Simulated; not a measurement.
**What do other settings change for liquid Li(F,Cl) at 1400 K (74 atoms)?**

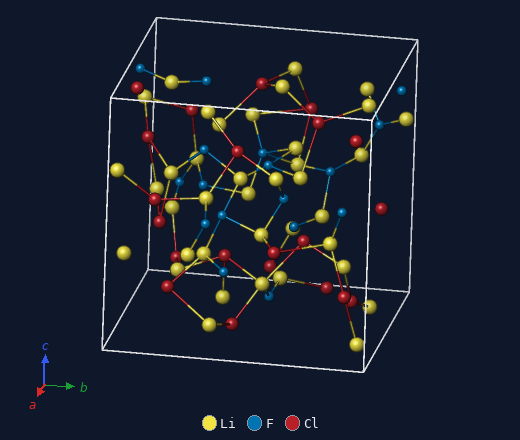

The cell (lithium yellow, fluorine blue, chlorine red). Bonds to atoms that aren't drawn are left out. Some periodic images of atoms are drawn too.

Density of this cell: 1.13 g/cm³. The cell holds 74 atoms: 37 Li, 16 F and 21 Cl. Cell: a = 12.414 Å, b = 12.414 Å, c = 12.414 Å, α = 90.0°, β = 90.0°, γ = 90.0°. 74 atoms (37 Li, 16 F, 21 Cl) placed at random at 1.58 g/cm³, melted at 1600 K for 10 ps at fixed volume with the Lennard-Jones and Coulomb ion parameters for SPC/E (Joung and Cheatham, J. Phys. Chem. B 112, 9020 (2008)), full charges. Snapshot at the end of a hold of 15 ps at 1400 K and zero pressure.

Geometry: as built.

Reference run: Kohn-Sham DFT, PBE, PAW (set soft_2), plane waves, cutoff 420 eV, Γ point, fixed occupations.

```
r.m.s. force component                           : 0.3885 eV/Å
pressure                                         : -3.642 GPa
gap (highest filled to lowest empty level) : 3.203 eV
SCF cycles                                       : 9
time                                             : 16 s on 4 threads of Arm Neoverse V2, shared host
```

Variants, in no order:
A. r2SCAN+rVV10 (500 eV)
B. charge -1 (smearing 0.025 eV, spin polarised)
C. cutoff 350 eV
D. k-mesh 2×2×2

**Question.** Rank the variants by how far their forces lie from the reference's, least first.

D, C, A, B.

```tsv
variant	Δ force, r.m.s. (meV/Å)	share of r.m.s. force (%)
D. k-mesh 2×2×2	0.432	0.111
C. cutoff 350 eV	1.07	0.274
A. r2SCAN+rVV10 (500 eV)	26.6	6.84
B. charge -1 (smearing 0.025 eV, spin polarised)	54.1	13.9
```

[Logs are printed without paths, hosts, clocks, repeated set-up lines and the standing remarks that a program may print on its own settings, such as how far it seeks lower states.]

[Hosts, paths, dates, database ids (printed as entryN), source tags and the programs' standing remarks are cut or masked in the printed files.]
